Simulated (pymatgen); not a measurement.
# Simulated neutron powder pattern of PtTe

PtTe (space group R3̄m, No. 166), with a = 3.963 Å and c = 19.983 Å. What is shown is a simulation from the crystal structure: neutrons of 2.0775 Å, from 5° to 120°, kinematic theory, the atoms at rest. Lines under 0.5 % of the strongest are left out.

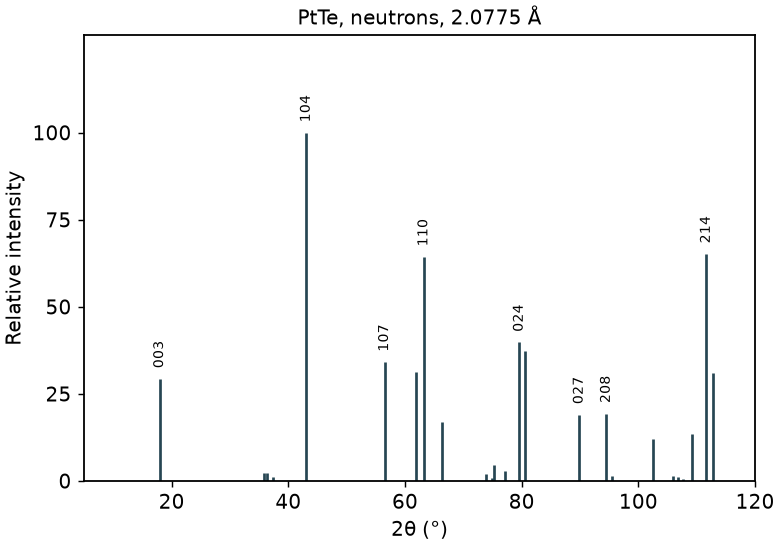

The strongest line is (104) at 2θ = 43.09°, which by Bragg's law belongs to a spacing of 2.829 Å. The next strongest, (214) at 111.64°, reaches 65 % of it. The lines (003) and (0 0 15) are orders of reflection by the same planes, stacked along the long c axis. The first line, (003) at 17.94°, comes from the widest-spaced planes that reflect noticeably, 6.661 Å apart.

The nine strongest lines:

| 2θ (°) | d (Å) | hkl | planes | relative intensity |
| --- | --- | --- | --- | --- |
| 17.94 | 6.661 | 003 | 2 | 29 |
| 43.09 | 2.829 | 104 | 6 | 100 |
| 56.50 | 2.195 | 107 | 6 | 34 |
| 61.91 | 2.020 | 018 | 6 | 31 |
| 63.23 | 1.982 | 110 | 6 | 64 |
| 79.59 | 1.623 | 024 | 6 | 40 |
| 80.62 | 1.606 | 0 1 11 | 6 | 37 |
| 111.64 | 1.256 | 214 | 12 | 65 |
| 112.75 | 1.248 | 2 0 11 | 6 | 31 |

Measured cost: 1.4 s on 1 thread of Arm Neoverse V2, shared host (pymatgen, neutron powder pattern, TePt).
